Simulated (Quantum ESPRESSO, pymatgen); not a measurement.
# Lattice constants of TlInTe₂: measured and computed

TlInTe₂ in the tetragonal space group I4/mcm, a = 8.478 Å and c = 7.186 Å, as measured (Materials Letters 9, 269 (1990)). The cell and the atoms were relaxed at zero pressure with four functionals in Quantum ESPRESSO.

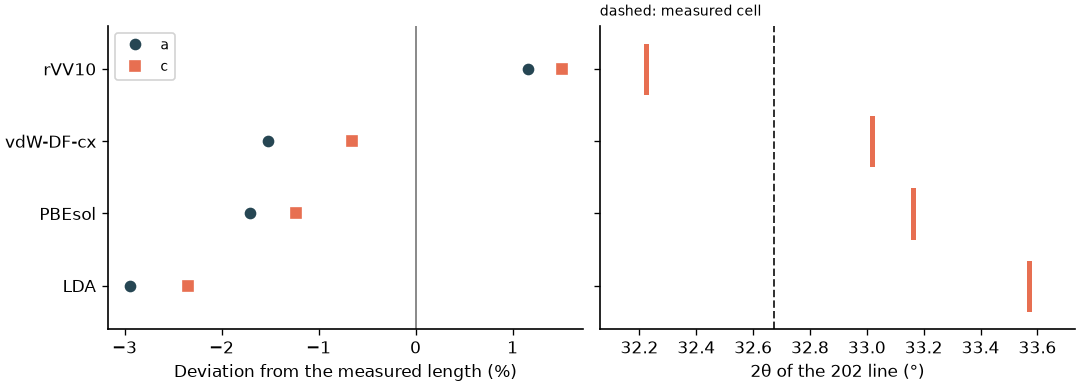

vdW-DF-cx comes closest to the measured volume (−3.7 %); LDA gives the smallest cell (−8.0 %) and rVV10 the largest (+3.9 %). In a powder pattern that matters: with Cu Kα radiation (1.5418 Å) the (202) line stands at 32.67° for the measured cell and between 32.22° and 33.57° for the computed ones. The computed cells leave out thermal expansion and zero-point motion, which usually make a real cell slightly larger; the temperature of the measurement isn't recorded.

```
functional  a (Å)  c (Å)  volume (%)
  measured  8.478  7.186            
       LDA  8.228  7.017        −8.0
    PBEsol  8.334  7.097        −4.6
 vdW-DF-cx  8.349  7.139        −3.7
     rVV10  8.576  7.294        +3.9
```

Run times and hardware (TlInTe2), on shared hosts:

| program | run | level | atoms | k-mesh | cutoff | hardware | wall time |
| --- | --- | --- | --- | --- | --- | --- | --- |
| pymatgen | X-ray powder pattern | – | – | – | – | 4 threads of Arm Neoverse V1 | 1.8 s |
| Quantum ESPRESSO's pw.x | cell relaxation | PBEsol | 8 | 6×6×6 | 544.2 eV | 4 MPI ranks of Arm Neoverse V1 | 16 min |
| Quantum ESPRESSO's pw.x | cell relaxation | LDA | 8 | 6×6×6 | 544.2 eV | 4 MPI ranks of Arm Neoverse V1 | 16 min |
| Quantum ESPRESSO's pw.x | cell relaxation | vdW-DF-cx | 8 | 6×6×6 | 544.2 eV | 4 MPI ranks of Arm Neoverse V1 | 17 min |
| Quantum ESPRESSO's pw.x | cell relaxation | rVV10 | 8 | 6×6×6 | 544.2 eV | 4 MPI ranks of Arm Neoverse V1 | 14 min |

[This study's Quantum ESPRESSO runs used version 7.5.]
